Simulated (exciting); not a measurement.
# Core excitons at the F K edge of TlF

Aim: the F K absorption edge of TlF with the electron–hole interaction treated explicitly, and what each term of the kernel does.

Calculated with exciting sodium; X-ray absorption, core-level Bethe-Salpeter equation, exchange and statically screened direct term, Tamm-Dancoff, all-electron LAPW+lo LDA.

### 1. The structure

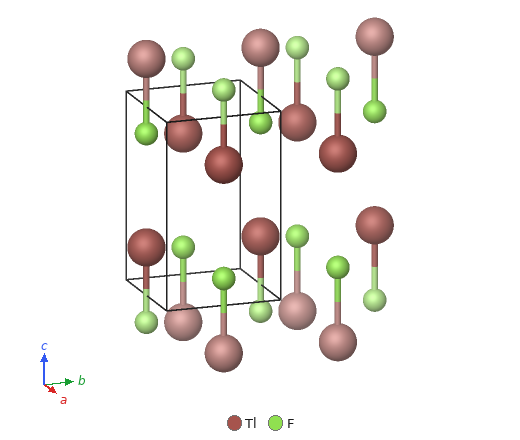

The cell as given, slightly off an axis (thallium brown, fluorine green). 1×2×1 cells are drawn. Some periodic images of atoms are drawn too.

Structure file:

```xyz
4
Lattice="3.7828 0.0000 0.0000 0.0000 3.7828 0.0000 0.0000 0.0000 6.1231" Properties=species:S:1:pos:R:3 pbc="T T T"
Tl    0.0000    1.8914    4.5685
Tl    1.8914    0.0000    1.5547
F     0.0000    1.8914    0.8732
F     1.8914    0.0000    5.2500
```

Differences between curves are given as r.m.s. difference over r.m.s. height.

### 2. Ground state

The species files are the program's own, with muffin-tin radii set in the input.

input.xml

```
<input>
  <title>TlF</title>
  <structure speciespath="." autormt="false" epslat="1.0e-5">
    <crystal>
      <basevect>7.1485126747 0.0000000000 0.0000000000</basevect>
      <basevect>0.0000000000 7.1485126747 0.0000000000</basevect>
      <basevect>0.0000000000 0.0000000000 11.5710198261</basevect>
    </crystal>
    <species speciesfile="Tl.xml" rmt="2.240">
      <atom coord="0.0000000000 0.5000000000 0.7461000000"/>
      <atom coord="0.5000000000 0.0000000000 0.2539000000"/>
    </species>
    <species speciesfile="F.xml" rmt="2.210">
      <atom coord="0.0000000000 0.5000000000 0.1426000000"/>
      <atom coord="0.5000000000 0.0000000000 0.8574000000"/>
    </species>
  </structure>
  <groundstate do="fromscratch" xctype="LDA_PW" ngridk="4 4 3" rgkmax="7" gmaxvr="14" nempty="8" swidth="0.001" maxscl="100" epsengy="1e-5"/>
</input>
```

The run is started by

```sh
> OMP_NUM_THREADS=1 mpirun -n 2 exciting
```

Numbers of over 12 decimals in the logs are rounded to 6 here.

The program printed:

```text
EXCITING SODIUM started
********************************************************************************
* Ground-state run starting from atomic densities                              *
********************************************************************************
+ Starting initialization                                                      +
[... lattice and species ...]
 Spin treatment                             :    spin-unpolarised
 Number of Bravais lattice symmetries       :      16
[...]
valence-band maximum at    4      0.2500  0.2500  0.0000
     conduction-band minimum at    9      0.5000  0.0000  0.3333
+ Self-consistent loop stopped                                                 +
 STATE.OUT is written
********************************************************************************
* Groundstate module stopped                                                   *
********************************************************************************
 Total time spent (seconds)                 :        35.25
| EXCITING SODIUM stopped                                                      =
[key lines of the parts left out:]
Total energy                               :    -40753.85906382
Fermi energy                               :         0.08901246
```

Run time: 36 s. Hardware: 2 MPI ranks of Arm Neoverse V1, shared host.

The mesh shows a gap of 3.23 eV. Core levels (Dirac, from the valence top):

| atom | level | energy (eV) |
| --- | --- | --- |
| F | 1s1/2 | -648.0 |

### 3. A richer basis for the empty states

Each species file gets more local orbitals, built from u and its energy derivative at 0.15 Ha and u at 0.9 Ha.

input.xml is that of step 2.

SPECIES.xml, added lines

```
<lo l="L">  <!-- L = 0, 1, 2, and 3 from Cs on -->
  <wf matchingOrder="0" trialEnergy="0.1500" searchE="false"/>
  <wf matchingOrder="1" trialEnergy="0.1500" searchE="false"/>
  <wf matchingOrder="0" trialEnergy="0.9000" searchE="false"/>
</lo>
```

The run is started by

```sh
> OMP_NUM_THREADS=1 mpirun -n 2 exciting
```

The program printed:

```text
EXCITING SODIUM started
********************************************************************************
* Ground-state run starting from atomic densities                              *
********************************************************************************
+ Starting initialization                                                      +
[... lattice and species ...]
 Spin treatment                             :    spin-unpolarised
 Number of Bravais lattice symmetries       :      16
[...]
valence-band maximum at    4      0.2500  0.2500  0.0000
     conduction-band minimum at    9      0.5000  0.0000  0.3333
+ Self-consistent loop stopped                                                 +
 STATE.OUT is written
********************************************************************************
* Groundstate module stopped                                                   *
********************************************************************************
 Total time spent (seconds)                 :        42.59
| EXCITING SODIUM stopped                                                      =
[key lines of the parts left out:]
Total energy                               :    -40753.85995562
Fermi energy                               :         0.08930504
```

It took 44 s on 2 MPI ranks.

Against the first ground state the total energy moves by -6 meV an atom and the gap by -0.01 eV.

### 4. Screening, kernels and BSE for F atom 3

The absorber has 1 Tl at 2.43 Å and 4 Tl at 2.76 Å (5-fold, site symmetry 4mm).

Edit input.xml of step 3 so:

```diff
@@ -17,3 +17,20 @@
   </structure>
-  <groundstate do="fromscratch" xctype="LDA_PW" ngridk="4 4 3" rgkmax="7" gmaxvr="14" nempty="8" swidth="0.001" maxscl="100" epsengy="1e-5"/>
+  <groundstate do="skip" xctype="LDA_PW" ngridk="4 4 3" rgkmax="7" gmaxvr="14" nempty="8" swidth="0.001" maxscl="100" epsengy="1e-5"/>
+  <xs xstype="BSE" ngridk="4 4 3" ngridq="4 4 3" vkloff="0.097 0.273 0.493" rgkmax="7" nempty="35" gqmax="3" lmaxapwwf="5" lmaxemat="2" broad="0.01654" tevout="true">
+    <energywindow intv="23.489 25.106" points="439"/>
+    <screening screentype="full" nempty="59"/>
+    <BSE xas="true" xasspecies="2" xasatom="1" xasedge="K" bsetype="singlet" nstlxas="1 31"/>
+    <qpointset>
+      <qpoint>0 0 0</qpoint>
+    </qpointset>
+    <plan>
+      <doonly task="xsgeneigvec"/>
+      <doonly task="writepmatxs"/>
+      <doonly task="scrgeneigvec"/>
+      <doonly task="scrwritepmat"/>
+      <doonly task="screen"/>
+      <doonly task="scrcoulint"/>
+      <doonly task="exccoulint"/>
+    </plan>
+  </xs>
 </input>
```

input.xml for the last start (plan only)

```
  <plan>
    <doonly task="bse"/>
  </plan>
```

The run is started by

```sh
> OMP_NUM_THREADS=1 mpirun -n 2 exciting
> OMP_NUM_THREADS=2 exciting
```

The program printed:

```text
| EXCITING SODIUM started for task xsgeneigvec ( 301)                          =
One-shot GS runs for BSE calculations
One-shot GS runs for k+qmt/2 grids
Info(xsgeneigvec): Generating eigenvectors for Q-point      1
Info(xsgeneigvec): Generation of eigenvectors finished
| EXCITING SODIUM started for task writepmatxs ( 320)                          =
Info(writepmatxs): Momentum matrix elements finished
| EXCITING SODIUM started for task scrgeneigvec ( 401)                         =
One-shot GS runs for BSE calculations
One-shot GS runs for k+qmt/2 grids
[...]
Info(setup_bse_block): Setting up RR part of hamiltonian
Info(setup_bse_block): Singlet spin state
Info(bse): Diagonalizing RR Hamiltonian (TDA)
Info(bse): Invoking Lapack routine ZHEEVR
      2976 eigen solutions found in the interval:
         i1=       1 i2=    2976
Info(bse): Writing excition energies and oscillator strengths to text file.
Info(makespectrum_dist): Making spectrum using formula for coupling with time reversed AR basis.
Info(makespectrum_dist): Using formalism for vanishing momentum transfer.
Info(writederived): Writing quantities derived from the macroscopic dielectric function.
Info(bselauncher): Spectrum finished for iqmt=  1
Info(bselauncher): All done for BSE type singlet
```

The job ended after 27 min (2 MPI ranks).

Wall time by task: xsgeneigvec 9.8 s, writepmatxs 10 s, scrgeneigvec 7.3 s, scrwritepmat 5.2 s, screen 5.1 min, scrcoulint 7 min, exccoulint 14 min, bse 27 s.

The F K spectrum of F atom 3 (energy from the Kohn–Sham onset, core level to the lowest empty state found on the meshes used, 650.77 eV; the shifted mesh sets it, since it comes nearer the band minimum than the ground-state mesh; Im ε scaled to the maximum of the singlet run; cut below the end of the band set):

| E (eV) | isotropic | ε ⊥ c | ε ∥ c |
| --- | --- | --- | --- |
| -4.0 | 0.02 | 0.02 | 0.02 |
| -3.0 | 0.03 | 0.03 | 0.03 |
| -2.0 | 0.06 | 0.06 | 0.06 |
| -1.0 | 0.19 | 0.20 | 0.18 |
| 0.0 | 0.93 | 0.87 | 1.04 |
| 1.0 | 0.52 | 0.51 | 0.54 |
| 2.0 | 0.47 | 0.50 | 0.41 |
| 3.0 | 0.42 | 0.38 | 0.48 |
| 4.0 | 0.29 | 0.29 | 0.29 |
| 5.0 | 0.18 | 0.16 | 0.21 |
| 6.0 | 0.12 | 0.13 | 0.11 |
| 7.0 | 0.13 | 0.14 | 0.12 |
| 8.0 | 0.26 | 0.17 | 0.44 |
| 9.0 | 0.15 | 0.11 | 0.24 |
| 10.0 | 0.17 | 0.15 | 0.21 |
| 11.0 | 0.20 | 0.19 | 0.21 |
| 12.0 | 0.23 | 0.27 | 0.17 |
| 13.0 | 0.24 | 0.29 | 0.14 |
| 14.0 | 0.25 | 0.30 | 0.15 |
| 15.0 | 0.36 | 0.45 | 0.17 |
| 16.0 | 0.28 | 0.32 | 0.20 |
| 17.0 | 0.21 | 0.22 | 0.17 |
| 18.0 | 0.18 | 0.19 | 0.16 |
| 19.0 | 0.24 | 0.24 | 0.24 |
| 20.0 | 0.20 | 0.17 | 0.26 |
| 21.0 | 0.17 | 0.13 | 0.25 |

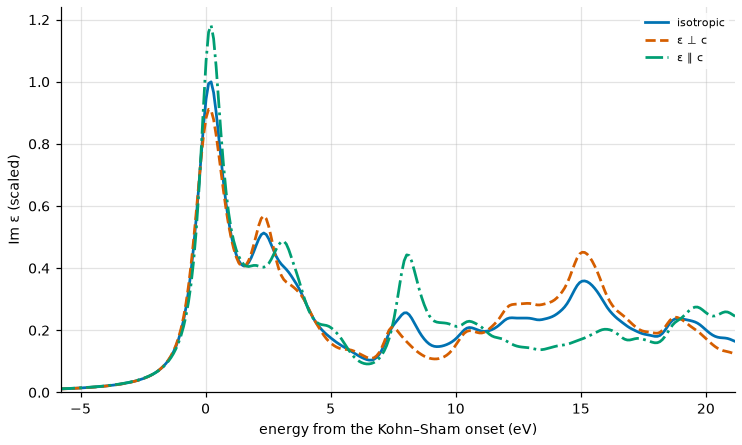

The F K edge of F atom 3.

Maxima (height): 0.2 eV (1.00), 2.3 eV (0.51), 8.0 eV (0.26), 10.5 eV (0.21), 15.2 eV (0.36) and 18.9 eV (0.24).

The Hamiltonian has 2976 rows. The lowest groups of eigenvalues and the brightest ones, on the scale above. Core spinors bring spin-forbidden partners, so dark means forbidden by spin or by symmetry, and the shifted mesh splits states that symmetry would keep together:

| energy (eV) | states within 10 meV | relative strength |
| --- | --- | --- |
| -0.617 | 2 | 0.024 |
| -0.480 | 2 | 0.096 |
| -0.290 | 2 | 0.20 |
| -0.131 | 2 | 0.21 |
| -0.091 | 2 | 0.26 |
| 0.021 | 2 | 0.15 |
| 0.085 | 3 | 1.00 |
| 0.145 | 2 | 0.23 |
| 0.192 | 2 | 0.24 |
| 0.278 | 2 | 0.22 |
| 0.358 | 4 | 0.22 |
| 7.418 | 4 | 0.31 |

### 5. Independent particles

Edit input.xml of step 4 so:

```diff
@@ -21,3 +21,3 @@
     <screening screentype="full" nempty="59"/>
-    <BSE xas="true" xasspecies="2" xasatom="1" xasedge="K" bsetype="singlet" nstlxas="1 31"/>
+    <BSE xas="true" xasspecies="2" xasatom="1" xasedge="K" bsetype="IP" nstlxas="1 31"/>
     <qpointset>
@@ -26,9 +26,3 @@
     <plan>
-      <doonly task="xsgeneigvec"/>
-      <doonly task="writepmatxs"/>
-      <doonly task="scrgeneigvec"/>
-      <doonly task="scrwritepmat"/>
-      <doonly task="screen"/>
-      <doonly task="scrcoulint"/>
-      <doonly task="exccoulint"/>
+      <doonly task="bse"/>
     </plan>
```

The run is started by

```sh
> OMP_NUM_THREADS=2 exciting
```

The program printed:

```text
| EXCITING SODIUM started for task bse ( 445)                                  =
Info(bselauncher): Init time:    1.408158
Info(bselauncher): Setting up and diagonalizing BSE Hamiltonian.
Info(bselauncher): Using momentum transfer vectors from list :   1 to  1
Info(bselauncher): Distributing qmt-points over   1 processes.
Info(bselauncher): BSE type: IP
Info(bselauncher): Momentum transfer list index: iqmt=  1
Info(bselauncher): Momentum transfer: vqmtl=   0.000   0.000   0.000
Info(bse): Inspecting occupations...
Info(setranges_modxs): Number of non-reduced k-points:       48
[...]
highest unoccupied state:  57
  Opening gap with a scissor of:      0.000/H      0.000/eV
Info(select_transitions): Number of participating transitions:    2976
Info(bse): Selecting transitions...
Info(bse):bsegap (eV):   650.774518
Info(bse): IP requested, nothing much to do
Info(bse): Writing excition energies and oscillator strengths to text file.
Info(makespectrum_dist): Making spectrum using formula for coupling with time reversed AR basis.
Info(makespectrum_dist): Using formalism for vanishing momentum transfer.
Info(writederived): Writing quantities derived from the macroscopic dielectric function.
Info(bselauncher): Spectrum finished for iqmt=  1
Info(bselauncher): All done for BSE type IP
```

Elapsed: 3 s, on 2 threads.

Maxima (height): 1.5 eV (0.44), 4.5 eV (0.49), 13.5 eV (0.22), 16.6 eV (0.42) and 20.3 eV (0.34); 2 lower ones aren't listed. Against the singlet run the r.m.s. difference is 64 %. Moving the earlier curve by +1.5 eV leaves 37 %. The highest maximum lies at 4.5 eV (0.49), against 0.2 eV (1.00).

### 6. Exchange alone

Edit input.xml of step 5 so:

```diff
@@ -21,3 +21,3 @@
     <screening screentype="full" nempty="59"/>
-    <BSE xas="true" xasspecies="2" xasatom="1" xasedge="K" bsetype="IP" nstlxas="1 31"/>
+    <BSE xas="true" xasspecies="2" xasatom="1" xasedge="K" bsetype="RPA" nstlxas="1 31"/>
     <qpointset>
```

The run is started by

```sh
> OMP_NUM_THREADS=2 exciting
```

The program printed:

```text
| EXCITING SODIUM started for task bse ( 445)                                  =
Info(bselauncher): Init time:    1.411570
Info(bselauncher): Setting up and diagonalizing BSE Hamiltonian.
Info(bselauncher): Using momentum transfer vectors from list :   1 to  1
Info(bselauncher): Distributing qmt-points over   1 processes.
Info(bselauncher): BSE type: RPA
Info(bselauncher): Momentum transfer list index: iqmt=  1
Info(bselauncher): Momentum transfer: vqmtl=   0.000   0.000   0.000
Info(bse): Inspecting occupations...
Info(setranges_modxs): Number of non-reduced k-points:       48
[...]
Info(setup_bse_block): Setting up RR part of hamiltonian
Info(setup_bse_block): Using RPA approximation
Info(bse): Diagonalizing RR Hamiltonian (TDA)
Info(bse): Invoking Lapack routine ZHEEVR
      2976 eigen solutions found in the interval:
         i1=       1 i2=    2976
Info(bse): Writing excition energies and oscillator strengths to text file.
Info(makespectrum_dist): Making spectrum using formula for coupling with time reversed AR basis.
Info(makespectrum_dist): Using formalism for vanishing momentum transfer.
Info(writederived): Writing quantities derived from the macroscopic dielectric function.
Info(bselauncher): Spectrum finished for iqmt=  1
Info(bselauncher): All done for BSE type RPA
```

It took 27 s on 2 threads.

Maxima (height): 1.5 eV (0.43), 4.5 eV (0.49), 13.5 eV (0.22), 16.7 eV (0.42) and 20.3 eV (0.35); 2 lower ones aren't listed. The spectrum differs from the independent-particle run by 1 % r.m.s.

### 7. Direct term alone

Edit input.xml of step 6 so:

```diff
@@ -21,3 +21,3 @@
     <screening screentype="full" nempty="59"/>
-    <BSE xas="true" xasspecies="2" xasatom="1" xasedge="K" bsetype="RPA" nstlxas="1 31"/>
+    <BSE xas="true" xasspecies="2" xasatom="1" xasedge="K" bsetype="triplet" nstlxas="1 31"/>
     <qpointset>
```

The run is started by

```sh
> OMP_NUM_THREADS=2 exciting
```

The program printed:

```text
| EXCITING SODIUM started for task bse ( 445)                                  =
Info(bselauncher): Init time:    1.406731
Info(bselauncher): Setting up and diagonalizing BSE Hamiltonian.
Info(bselauncher): Using momentum transfer vectors from list :   1 to  1
Info(bselauncher): Distributing qmt-points over   1 processes.
Info(bselauncher): BSE type: triplet
Info(bselauncher): Momentum transfer list index: iqmt=  1
Info(bselauncher): Momentum transfer: vqmtl=   0.000   0.000   0.000
Info(bse): Inspecting occupations...
[...]
Info(setup_bse_block): Setting up RR part of hamiltonian
Info(setup_bse_block): Triplet spin state
Info(bse): Diagonalizing RR Hamiltonian (TDA)
Info(bse): Invoking Lapack routine ZHEEVR
      2976 eigen solutions found in the interval:
         i1=       1 i2=    2976
Info(bse): Writing excition energies and oscillator strengths to text file.
Info(makespectrum_dist): Making spectrum using formula for coupling with time reversed AR basis.
Info(makespectrum_dist): Using formalism for vanishing momentum transfer.
Info(writederived): Writing quantities derived from the macroscopic dielectric function.
Info(bselauncher): Spectrum finished for iqmt=  1
Info(bselauncher): All done for BSE type triplet
```

Run time: 27 s. Hardware: 2 threads.

Maxima (height): 0.1 eV (1.03), 2.3 eV (0.51), 7.9 eV (0.26), 15.1 eV (0.36) and 18.9 eV (0.23); 1 lower ones aren't listed. Against the singlet run the r.m.s. difference is 3 %.

### 8. From independent particles to the full kernel

| level | curve passes 0.15 (eV) | highest maximum (eV) | its height |
| --- | --- | --- | --- |
| IP | 0.5 | 4.5 | 0.49 |
| RPA | 0.5 | 4.5 | 0.49 |
| direct only | -1.2 | 0.1 | 1.03 |
| singlet | -1.1 | 0.2 | 1.00 |

| E (eV) | IP | RPA | direct only | singlet |
| --- | --- | --- | --- | --- |
| -4.0 | 0.01 | 0.01 | 0.02 | 0.02 |
| -3.0 | 0.01 | 0.01 | 0.03 | 0.03 |
| -2.0 | 0.02 | 0.02 | 0.07 | 0.06 |
| -1.0 | 0.03 | 0.03 | 0.20 | 0.19 |
| 0.0 | 0.09 | 0.08 | 0.97 | 0.93 |
| 1.0 | 0.31 | 0.30 | 0.51 | 0.52 |
| 2.0 | 0.35 | 0.35 | 0.47 | 0.47 |
| 3.0 | 0.37 | 0.37 | 0.41 | 0.42 |
| 4.0 | 0.46 | 0.46 | 0.28 | 0.29 |
| 5.0 | 0.43 | 0.43 | 0.17 | 0.18 |
| 6.0 | 0.27 | 0.27 | 0.12 | 0.12 |
| 7.0 | 0.15 | 0.15 | 0.13 | 0.13 |
| 8.0 | 0.12 | 0.12 | 0.26 | 0.26 |
| 9.0 | 0.21 | 0.21 | 0.15 | 0.15 |
| 10.0 | 0.17 | 0.17 | 0.17 | 0.17 |
| 11.0 | 0.20 | 0.20 | 0.20 | 0.20 |
| 12.0 | 0.19 | 0.19 | 0.24 | 0.23 |
| 13.0 | 0.21 | 0.21 | 0.24 | 0.24 |
| 14.0 | 0.21 | 0.21 | 0.25 | 0.25 |
| 15.0 | 0.22 | 0.22 | 0.35 | 0.36 |
| 16.0 | 0.34 | 0.34 | 0.28 | 0.28 |
| 17.0 | 0.39 | 0.39 | 0.20 | 0.21 |
| 18.0 | 0.28 | 0.28 | 0.18 | 0.18 |
| 19.0 | 0.24 | 0.24 | 0.23 | 0.24 |
| 20.0 | 0.34 | 0.34 | 0.20 | 0.20 |
| 21.0 | 0.30 | 0.30 | 0.17 | 0.17 |

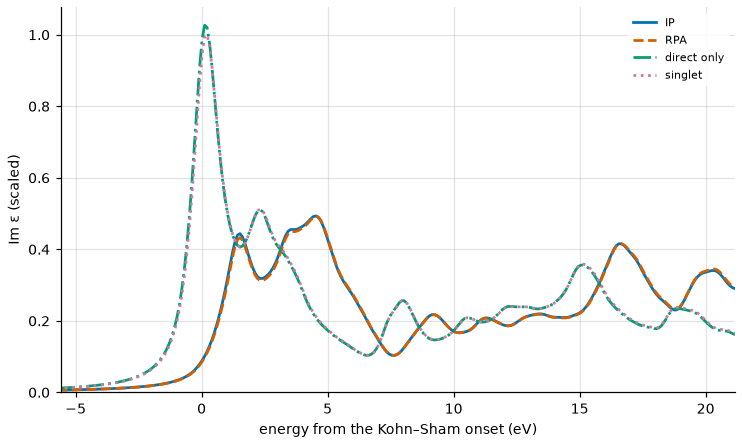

The spectrum at each level.

### 9. Summary of results

| Item | Value |
| --- | --- |
| absorber and edge | F K, atom 3 |
| surroundings | 1 Tl at 2.43 Å and 4 Tl at 2.76 Å (5-fold, site symmetry 4mm) |
| first bright state | -0.48 eV from the Kohn–Sham onset, on this mesh |
| highest maximum | 0.2 eV |
| cost of the BSE run | 27 min on 2 MPI ranks of Arm Neoverse V1, shared host; the last task ran on as many threads |

In words: Is a core exciton bound? Undecided on this mesh: the first bright state (over 5 % of the brightest) lies at -0.48 eV from the Kohn–Sham onset; weaker or dark states reach down to -0.62 eV. Exchange alone changes the independent-particle spectrum by 1.4 % r.m.s. Leaving exchange out of the full kernel changes the spectrum by 3 % r.m.s. A mesh of 48 points doesn't converge binding energies, and fine structure above the first lines is partly noise of the mesh. Exchange and the short-range direct term aren't converged in the kernel cutoff. The zero comes from the shifted mesh, which comes near the band minimum without meeting it. The Kohn–Sham onset, 651 eV, is no photon energy: the scale needs a rigid shift. Bands and screening come from semilocal DFT, whose small gap overscreens. Vibrations and energy-dependent lifetimes are left out. The structure is a published determination, not relaxed.

[Banner, clock and machine lines of the logs are left out without a mark of their own.]

[Logs are printed without paths, hosts, clocks, repeated set-up lines and the standing remarks that a program may print on its own settings, such as how far it seeks lower states.]

[Hosts, paths, dates, database ids (printed as entryN), source tags and the programs' standing remarks are cut or masked in the printed files.]
